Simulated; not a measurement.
# Charge states of Ge_Ca in CaO

Ge on a Ca site (Ge_Ca) in CaO (Fm3̄m), in a supercell of 54 atoms, by r²SCAN. Formation energies are given with chemical potentials of the pure elements. For Ca that is the Ca-rich limit. Other conditions shift all charge states alike, by an amount that depends on the compounds of Ge too. Each straight piece belongs to one charge state, whose charge is the slope; dots mark the transition levels.

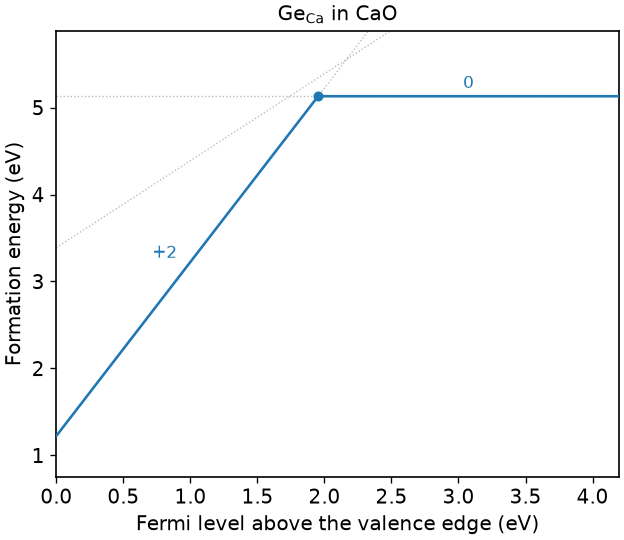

From the valence edge to the conduction edge the lowest charge state goes +2 → 0. The transition level is ε(+2/0) = 1.95 eV above the valence edge. +1 is never the lowest state: the defect goes from +2 straight to 0, which is called negative-U behaviour.

Charge states from +2 to −1 were run. In charge state −1 carriers would sit in a band of the host, so it is left out. The corrections for finite cell size reach 0.51 eV. The gap is 4.20 eV in r²SCAN, as a rule still less than the measured one. The chemical potential of Ge is that of the pure element; where a compound with the host's elements holds it more firmly, the true limit is lower, which raises all these energies alike and leaves the levels alone.

Values given without a source come from calculations.

Measured cost of this study's runs, whether or not they are used above, all on 4 threads of Arm Neoverse V2, shared host:

| run | level | formula | atoms | charge | k-mesh | cutoff | runs | wall time |
| --- | --- | --- | --- | --- | --- | --- | --- | --- |
| relaxation of atoms | r2SCAN, spin-polarised | Ca26GeO27 | 54 | -1 | 1×1×1 | 500 eV | 1 | 3.4 min |
| relaxation of atoms | r2SCAN | Ca26GeO27 | 54 | 0 | 1×1×1 | 500 eV | 1 | 2.4 min |
| relaxation of atoms | r2SCAN, spin-polarised | Ca26GeO27 | 54 | +1 | 1×1×1 | 500 eV | 1 | 3.9 min |
| relaxation of atoms | r2SCAN | Ca26GeO27 | 54 | +2 | 1×1×1 | 500 eV | 1 | 90 s |
| SCF and bands | r2SCAN | CaO | 2 | 0 | 3×3×3 | 500 eV | 1 | 1.1 s |
| SCF and fields at the nuclei, from a saved state | r2SCAN, spin-polarised | Ca26GeO27 | 54 | -1 | 2×2×2 | 500 eV | 1 | 3.8 min |
| SCF, from a saved state | r2SCAN | Ca26GeO27 | 54 | 0 | 2×2×2 | 500 eV | 4 | 88 s to 1.8 min each |
| SCF and fields at the nuclei, from a saved state | r2SCAN, spin-polarised | Ca26GeO27 | 54 | +1 | 2×2×2 | 500 eV | 1 | 3.5 min |
| SCF, from a saved state | r2SCAN | Ca26GeO27 | 54 | +2 | 2×2×2 | 500 eV | 1 | 1.7 min |
| SCF and bands | r2SCAN | CaO | 2 | 0 | 6×6×6 | 500 eV | 1 | 1.2 s |
| place-levels (post-processing) | r2SCAN | Ca26GeO27 | 54 | 0 | – | – | 1 | 0.4 s |

Each time is that of one step. Some steps read the files of earlier runs, which need not all be listed here.
